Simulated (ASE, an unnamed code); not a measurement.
## Relaxing H20C8N2O9 (C2/c) (156 atoms)

Aim: bring H20C8N2O9 (C2/c) (156 atoms) to a nearby minimum of the energy and see what moves.

Main program and level: unnamed code; Kohn-Sham DFT, r2SCAN+D3(BJ), PAW (set soft_2), plane waves.

**1. Set-up**

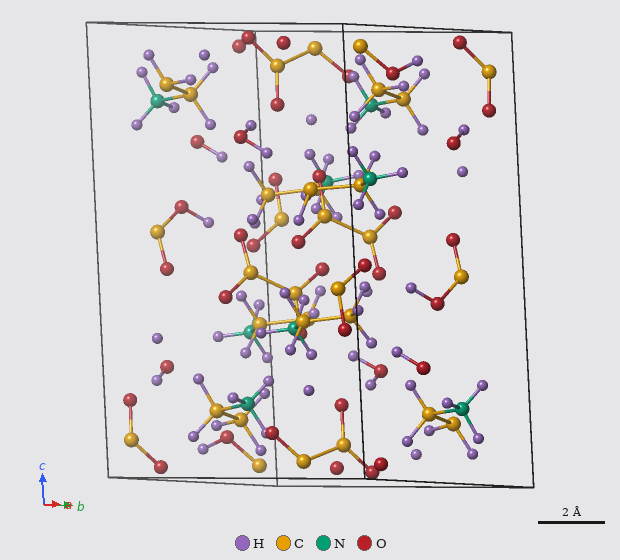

The starting structure, seen slightly off an axis (hydrogen purple, carbon orange, nitrogen teal, oxygen red). Bonds to atoms that aren't drawn are left out. Some periodic images of atoms are drawn too.

The cell holds 156 atoms: 80 H, 32 C, 8 N and 36 O. Cell: a = 18.116 Å, b = 5.678 Å, c = 14.121 Å, α = 90.0°, β = 102.1°, γ = 90.0°. It derives from H20C8N2O9 (C2/c), repeated 1×1×1. H20C8N2O9, space group C2/c, structure from the Crystallography Open Database, 1 x 1 x 1 conventional cells; every coordinate displaced by a Gaussian of 0.02 Å; bonds to H set to neutron lengths (C-H 1.089, N-H 1.015, O-H 0.983, B-H 1.19 Å) where the listed ones are shorter.

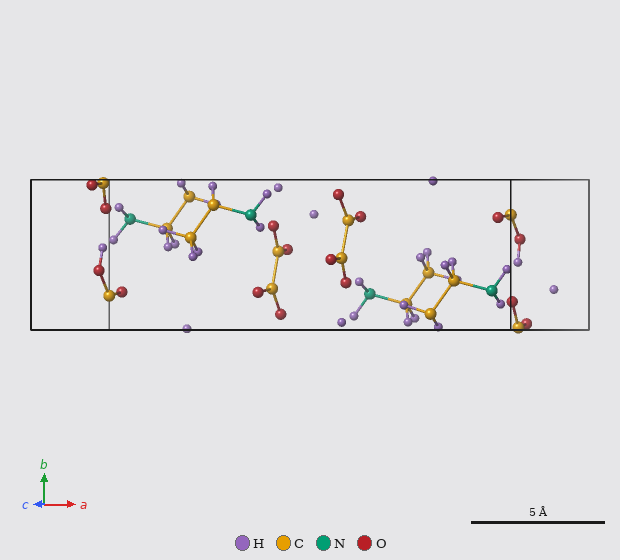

A slice 6 Å thick through the middle of the cell. Bonds to atoms that aren't drawn are left out.

What the set-up can't give: The cell is under 6 Å thick along one periodic direction, so every atom has periodic images of itself close by, which move with it and show among its neighbours and in g(r).

**2. Single point at the start**

The forces at the start show how far the geometry lies from a minimum of this functional.

Contents of input.yaml:

```yaml
crystal:
  lattice:
    - [18.1163, 0.0, 0.0]
    - [0.0, 5.6775, 0.0]
    - [-2.95129, 0.0, 13.80884]
  atoms:
    - { symbol: H, position: [0.56247, 0.09293, 0.3211] }
    - { symbol: H, position: [0.4382, 0.09588, 0.17824] }
    - { symbol: H, position: [0.06135, 0.59933, 0.32111] }
    - { symbol: H, position: [0.93864, 0.6047, 0.17782] }
    [... 146 atom lines left out ...]
    - { symbol: O, position: [0.89827, 0.25565, 0.03668] }
    - { symbol: O, position: [0.10194, 0.25293, 0.46325] }
    - { symbol: O, position: [0.00123, 0.37885, 0.25038] }
    - { symbol: O, position: [0.49992, 0.88739, 0.25211] }
    - { symbol: O, position: [0.00086, 0.62345, 0.74944] }
    - { symbol: O, position: [0.50251, 0.11906, 0.75197] }
kpoints:
  mp_grid: { grid: [1, 2, 1] }
hamiltonian:
  xc: r2scan
  dispersion: d3bj
scf:
  occupations: { method: fixed }
output:
  forces: true
  stress: true
  populations: true
  dos:
    method: { smearing: { sigma: 0.15 } }
    de: 0.1
    projected: { site_lists: { C: [C], H: [H], "N": ["N"], O: [O] } }
  eigenvalues: true
```

Started as:

```
> dft run input.yaml --threads 4 --pin off --max-ram 8192MiB --backend cpu --events-out ev --progress --plain --runs-dir out
```

Elapsed: 2.1 min, on 4 threads of Arm Neoverse V1, shared host; peak memory 5.7 GiB.

The program notes that it cut back its work space to fit the memory limit. Further notices: dispersion damping borrowed.

The run gave:

| Quantity | Value |
| --- | --- |
| free energy | -32887.3379 eV |
| free energy per atom | -210.8163 eV/atom |
| SCF cycles | 10 |
| pressure | 0.8695 GPa |
| r.m.s. force component | 0.9977 eV/Å |
| longest force | 4.852 eV/Å |
| Fermi energy | -0.1732 eV |
| gap (highest filled to lowest empty level) | 3.622 eV |
| spilling of the projection | 0.01248 |

The r.m.s. force component of 1.00 eV/Å and the pressure of 0.87 GPa set the starting point.

Neighbours are counted within 1.21 Å (H-O), 1.34 Å (H-C), 1.27 Å (H-N), 1.73 Å (O-C), 1.85 Å (C-C), 1.79 Å (C-N).

Length of the force by element and coordination:

| element | coordination | atoms | mean length of the force (eV/Å) | spread | least | most |
| --- | --- | --- | --- | --- | --- | --- |
| C | all | 32 | 1.77 | 0.968 | 0.527 | 4.02 |
| C | 3 | 16 | 1.96 | 0.987 | 0.696 | 3.87 |
| C | 4 | 16 | 1.59 | 0.911 | 0.527 | 4.02 |
| H | all | 80 | 1.08 | 0.834 | 0.237 | 4.14 |
| N | all | 8 | 3.17 | 1.05 | 1.59 | 4.85 |
| O | all | 36 | 1.42 | 0.825 | 0.243 | 3.61 |
| O | 1 | 24 | 1.18 | 0.718 | 0.243 | 2.80 |
| O | 2 | 12 | 1.90 | 0.818 | 0.561 | 3.61 |

**3. Relaxation**

The atoms are relaxed in the fixed cell, aiming at the force tolerance of the input.

input.yaml, the sections that differ from step 2:

```yaml
output:
  forces: true
relax:
  f_tol: 0.05
  max_steps: 114
# crystal, kpoints, hamiltonian, scf: as in step 2
```

Wall time 4.5 min (4 threads); peak memory 5.4 GiB.

The steps of the relaxation:

| step | energy less that of the first step (eV) | largest force component (eV/Å) |
| --- | --- | --- |
| 1 | 0.0000 | 4.6223 |
| 2 | -2.3074 | 2.1537 |
| 3 | -3.1857 | 0.3607 |
| 4 | -3.2385 | 0.0447 |
| 5 | -3.2385 | 0.0447 |

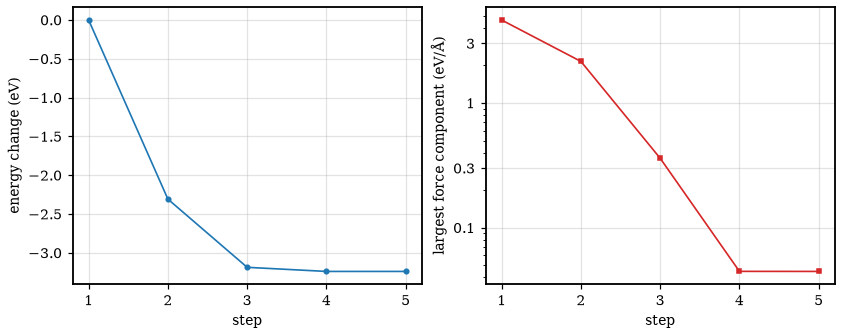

Energy and largest force along the relaxation.

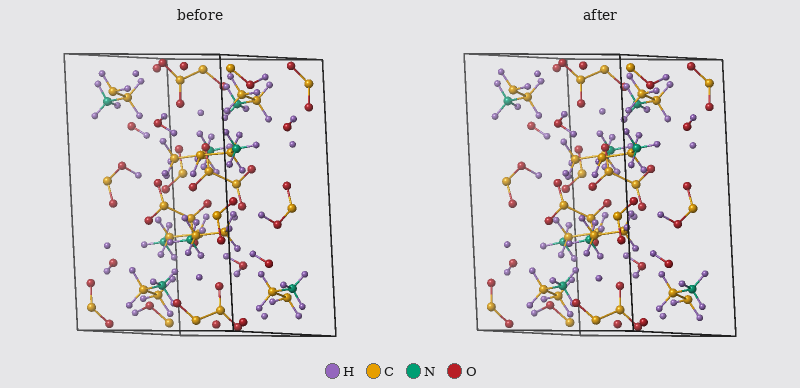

The structure before and after the relaxation, drawn at the same scale. Bonds to atoms that aren't drawn are left out.

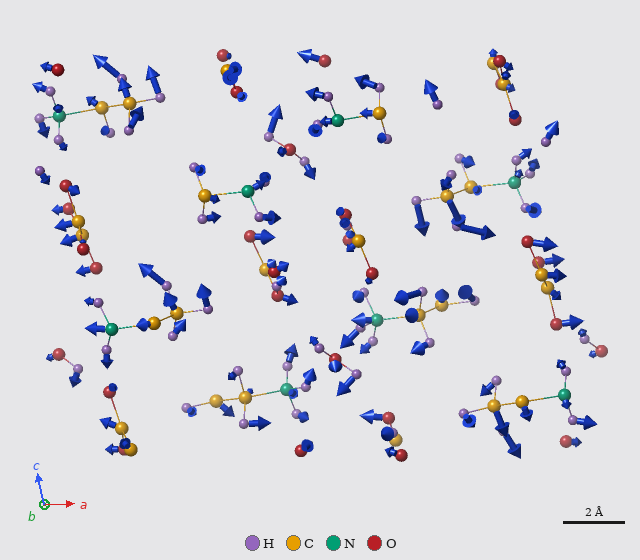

Displacements in the relaxation, exaggerated; the longest in the cell stands for 0.15 Å. Drawn is a slice 4 Å thick, seen along the normal of the ac plane. Bonds to atoms that aren't drawn are left out.

The atoms that moved most (Å):

| atom | dx | dy | dz | length |
| --- | --- | --- | --- | --- |
| H33 | -0.104 | -0.105 | -0.020 | 0.149 |
| H53 | 0.137 | 0.029 | -0.044 | 0.147 |
| H55 | 0.135 | 0.037 | -0.035 | 0.144 |
| C95 | 0.057 | 0.067 | -0.114 | 0.144 |
| H47 | 0.032 | 0.038 | -0.124 | 0.134 |
| H56 | -0.097 | -0.010 | 0.082 | 0.128 |
| H51 | -0.096 | -0.023 | 0.078 | 0.126 |
| H41 | -0.055 | -0.098 | 0.054 | 0.124 |

The relaxation changed the energy by -20.8 meV/atom, and atoms moved by 0.072 Å r.m.s., 0.15 Å at most.

**4. Structure statistics after relaxation**

Density 1.35 g/cm³, 9.105 Å³ an atom.

Pair distribution functions g(r), in bins of 0.2 Å:

| r (Å) | total | H-H | H-O | H-C | H-N | O-O | O-C |
| --- | --- | --- | --- | --- | --- | --- | --- |
| 0.90 | 0.39 | 0.00 | 1.65 | 0.00 | 0.00 | 0.00 | 0.00 |
| 1.10 | 3.02 | 0.00 | 1.50 | 7.65 | 20.15 | 0.00 | 0.00 |
| 1.30 | 0.94 | 0.00 | 0.00 | 0.00 | 0.00 | 0.00 | 9.88 |
| 1.50 | 0.71 | 0.28 | 0.64 | 0.00 | 0.00 | 0.00 | 0.00 |
| 1.70 | 1.14 | 3.27 | 1.16 | 0.00 | 0.00 | 0.00 | 0.00 |
| 1.90 | 0.29 | 0.00 | 0.80 | 0.48 | 0.00 | 0.00 | 0.00 |
| 2.10 | 0.83 | 0.00 | 0.00 | 3.12 | 3.28 | 0.00 | 0.00 |
| 2.30 | 0.81 | 1.51 | 0.28 | 0.31 | 0.00 | 2.75 | 1.39 |
| 2.50 | 0.91 | 2.30 | 0.26 | 0.00 | 0.00 | 1.05 | 1.33 |
| 2.70 | 0.79 | 0.20 | 1.21 | 0.75 | 1.91 | 2.85 | 0.00 |
| 2.90 | 0.81 | 0.97 | 1.20 | 0.56 | 0.00 | 0.30 | 0.46 |
| 3.10 | 0.79 | 1.08 | 1.60 | 0.34 | 0.00 | 0.48 | 0.34 |
| 3.30 | 1.42 | 0.96 | 1.32 | 1.64 | 2.00 | 3.25 | 1.21 |
| 3.50 | 1.09 | 0.63 | 1.02 | 0.87 | 2.32 | 1.98 | 1.91 |
| 3.70 | 1.02 | 1.36 | 0.92 | 1.07 | 0.51 | 1.33 | 1.15 |
| 3.90 | 0.92 | 0.86 | 0.89 | 1.25 | 0.28 | 0.65 | 0.73 |
| 4.10 | 0.93 | 0.74 | 0.48 | 1.22 | 1.43 | 0.10 | 1.17 |
| 4.30 | 1.00 | 0.54 | 1.50 | 1.15 | 0.14 | 0.69 | 0.65 |
| 4.50 | 1.16 | 1.22 | 1.34 | 1.04 | 0.56 | 0.42 | 1.50 |
| 4.70 | 1.03 | 1.01 | 1.25 | 1.20 | 0.63 | 0.48 | 0.92 |
| 4.90 | 1.01 | 1.20 | 0.83 | 0.88 | 1.21 | 0.81 | 1.18 |
| 5.10 | 0.96 | 0.47 | 1.15 | 1.32 | 1.06 | 1.47 | 0.72 |
| 5.30 | 1.03 | 0.66 | 1.06 | 1.31 | 0.65 | 1.18 | 1.13 |
| 5.50 | 0.99 | 0.95 | 1.11 | 0.91 | 0.53 | 0.95 | 1.14 |
| 5.70 | 1.18 | 1.67 | 0.75 | 0.94 | 1.13 | 1.55 | 1.16 |
| 5.90 | 0.84 | 1.12 | 0.71 | 0.61 | 0.78 | 0.67 | 1.03 |
| 6.10 | 0.82 | 0.91 | 1.01 | 0.75 | 1.44 | 0.52 | 0.46 |
| 6.30 | 1.10 | 0.98 | 1.41 | 1.04 | 0.96 | 1.02 | 0.92 |

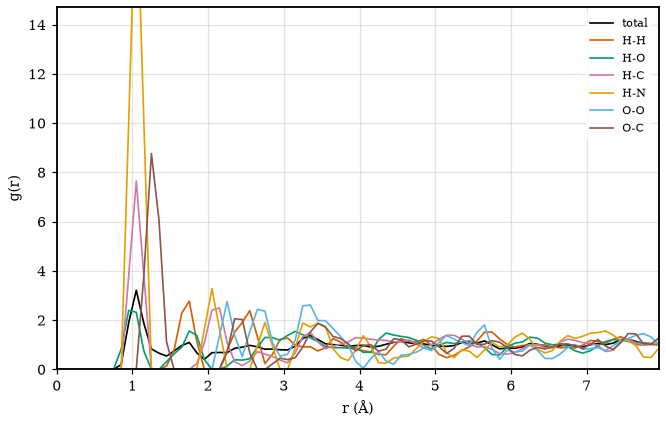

Pair distribution functions, lightly smoothed, with peaks cut at 14.

**5. Single point at the relaxed geometry**

One more single point at the end of the walk gives the fuller output and checks the residual forces.

Contents of input.yaml:

```yaml
crystal:
  lattice:
    - [18.1163, 0.0, 0.0]
    - [0.0, 5.6775, 0.0]
    - [-2.95129, 0.0, 13.80884]
  atoms:
    - { symbol: H, position: [0.55796, 0.09007, 0.31633] }
    - { symbol: H, position: [0.44005, 0.08945, 0.18269] }
    - { symbol: H, position: [0.05861, 0.59366, 0.31581] }
    - { symbol: H, position: [0.93954, 0.5905, 0.18237] }
    [... 146 atom lines left out ...]
    - { symbol: O, position: [0.90032, 0.25725, 0.03642] }
    - { symbol: O, position: [0.09873, 0.25286, 0.4624] }
    - { symbol: O, position: [0.99966, 0.37931, 0.24969] }
    - { symbol: O, position: [0.49937, 0.87683, 0.24994] }
    - { symbol: O, position: [0.00101, 0.62208, 0.75062] }
    - { symbol: O, position: [0.50086, 0.12352, 0.7513] }
kpoints:
  mp_grid: { grid: [1, 2, 1] }
hamiltonian:
  xc: r2scan
  dispersion: d3bj
scf:
  occupations: { method: fixed }
output:
  forces: true
  stress: true
  populations: intrinsic
  dos:
    method: { smearing: { sigma: 0.08 } }
    de: 0.1
    projected: { site_lists: { C: [C], H: [H], "N": ["N"], O: [O] } }
  eigenvalues: true
  write_density: true
  write_potential: true
  volumetric_format: npy
  elf: true
```

Wall time 2.1 min (4 threads); peak memory 5.7 GiB.

Read from the output:

```yaml
free_energy: -32890.5764 eV
free_energy_per_atom: -210.8370 eV/atom
scf_cycles: 10
pressure: -0.4494 GPa
r_m_s_force_component: 0.01201 eV/Å
longest_force: 0.04901 eV/Å
fermi_energy: -0.3067 eV
spacing_of_highest_filled_and_lowest_empty_level: 3.89 eV
```

Intrinsic-atomic-orbital charges by element:

| element | coordination | atoms | mean charge (e) | spread | least | most |
| --- | --- | --- | --- | --- | --- | --- |
| C | all | 32 | 0.065 | 0.446 | -0.529 | 0.497 |
| H | all | 80 | 0.269 | 0.0858 | 0.176 | 0.384 |
| N | all | 8 | -0.449 | 3.0e-4 | -0.449 | -0.448 |
| O | all | 36 | -0.556 | 0.0782 | -0.771 | -0.502 |

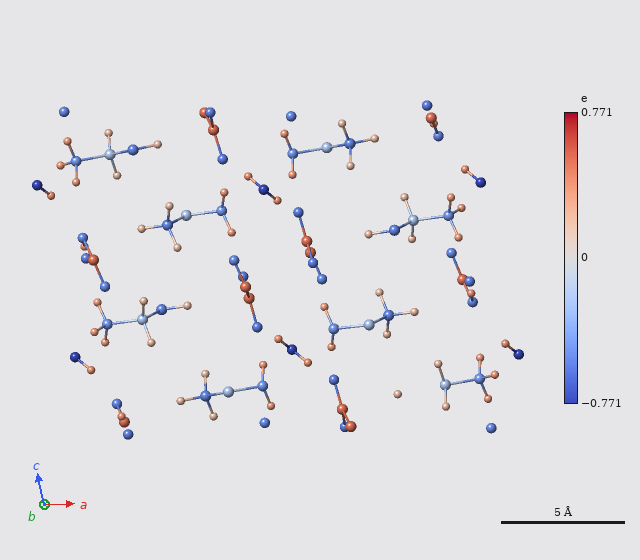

Atoms coloured by intrinsic-atomic-orbital charge. Drawn is a slice 4 Å thick, seen along the normal of the ac plane. Bonds to atoms that aren't drawn are left out.

States in the cell by windows of 1 eV, zero at the Fermi level; the larger projections on atomic orbitals stand beside the total:

| from (eV) | to (eV) | total | O p | C p | H s | N p | C s |
| --- | --- | --- | --- | --- | --- | --- | --- |
| -18 | -14 | 0.0 | 0.0 | 0.0 | 0.0 | 0.0 | 0.0 |
| -14 | -13 | 16.0 | 0.0 | 1.2 | 4.4 | 1.0 | 8.3 |
| -13 | -12 | 0.0 | 0.0 | 0.0 | 0.0 | 0.0 | 0.0 |
| -12 | -11 | 15.3 | 4.3 | 4.9 | 0.9 | 0.0 | 3.1 |
| -11 | -10 | 16.7 | 0.3 | 2.7 | 5.1 | 2.4 | 5.6 |
| -10 | -9 | 2.5 | 1.3 | 0.3 | 0.4 | 0.1 | 0.2 |
| -9 | -8 | 22.5 | 5.6 | 3.3 | 4.8 | 7.1 | 0.6 |
| -8 | -7 | 31.2 | 10.0 | 4.3 | 6.4 | 8.4 | 0.6 |
| -7 | -6 | 37.6 | 18.5 | 9.1 | 2.3 | 2.1 | 0.6 |
| -6 | -5 | 44.3 | 16.6 | 14.3 | 4.2 | 5.3 | 0.3 |
| -5 | -4 | 38.4 | 17.5 | 12.5 | 4.6 | 2.0 | 0.1 |
| -4 | -3 | 43.9 | 13.0 | 17.8 | 8.7 | 2.2 | 0.2 |
| -3 | -2 | 23.7 | 6.8 | 8.3 | 6.9 | 0.9 | 0.1 |
| -2 | -1 | 60.0 | 55.3 | 1.9 | 0.6 | 1.0 | 0.3 |
| -1 | 0 | 22.5 | 20.2 | 1.0 | 0.2 | 0.3 | 0.6 |
| 0 | 1 | 1.5 | 1.3 | 0.1 | 0.0 | 0.0 | 0.1 |
| 1 | 3 | 0.0 | 0.0 | 0.0 | 0.0 | 0.0 | 0.0 |
| 3 | 4 | 9.3 | 4.4 | 4.3 | 0.1 | 0.0 | 0.0 |
| 4 | 5 | 6.7 | 3.3 | 3.1 | 0.0 | 0.0 | 0.0 |

The curve was stored every 0.100 eV, coarse against its broadening of 0.08 eV, so these counts are rough.

With fixed occupations the program's Fermi level is the highest filled level; weight inside the gap is the broadening of levels at its edges.

Between -24 and -18 eV lie 88 more states.

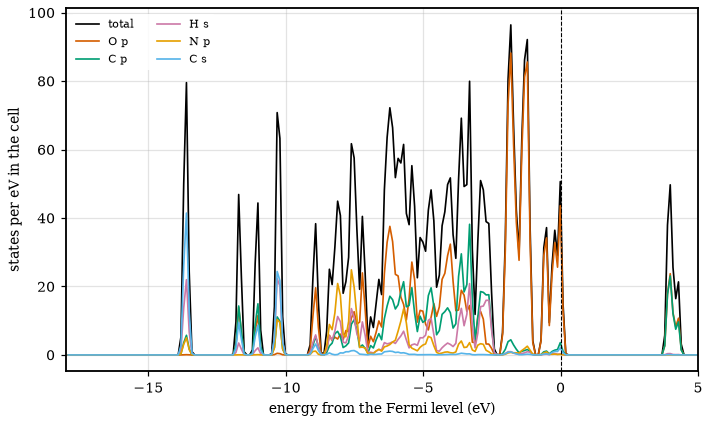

Total and projected density of states, with the broadening of the input.

The levels nearest the highest filled one (over half full), pooled over k-points and spins:

| level less the highest filled one (eV) | occupation |
| --- | --- |
| -0.0193 | 2 |
| -0.0149 | 2 |
| -0.0075 | 2 |
| -0.0064 | 2 |
| -0.0014 | 2 |
| 0 | 2 |
| 3.89 | 0 |
| 3.90 | 0 |
| 3.92 | 0 |
| 3.92 | 0 |
| 3.92 | 0 |
| 3.94 | 0 |

Mean intrinsic-atomic-orbital charges: C +0.07, H +0.27, N -0.45, O -0.56 e.

**6. Outcome**

- energy change in the relaxation: -20.76 meV/atom
- r.m.s. displacement: 0.072 Å
- largest displacement: 0.149 Å
- free energy per atom: -210.8370 eV/atom
- density: 1.348 g/cm³
- pressure: -0.4494 GPa
- r.m.s. force component: 0.01201 eV/Å
- gap (highest filled to lowest empty level): 3.89 eV
- wall time of the 3 DFT runs: 8.7 min

**Reading.** Relaxation lowers the energy by 20.8 meV/atom and moves atoms by 0.072 Å r.m.s.; the r.m.s. force component goes from 1.00 to 0.012 eV/Å, the pressure goes from 0.87 to -0.45 GPa, and the gap from 3.62 to 3.89 eV. First to last step the energy falls by 3.239 eV; the largest move, 0.15 Å, is that of H33, with 1 other atom within 2 % of it. The highest filled and lowest empty levels differ by 3.89 eV on the run's k-points; the mesh holds the band edges only if they fold onto it, so the gap at this level can be narrower or closed, while semilocal functionals tend to narrow gaps against experiment.

[Logs are printed without paths, hosts, clocks, repeated set-up lines and the standing remarks that a program may print on its own settings, such as how far it seeks lower states.]

[Hosts, paths, dates, database ids (printed as entryN), source tags and the programs' standing remarks are cut or masked in the printed files.]
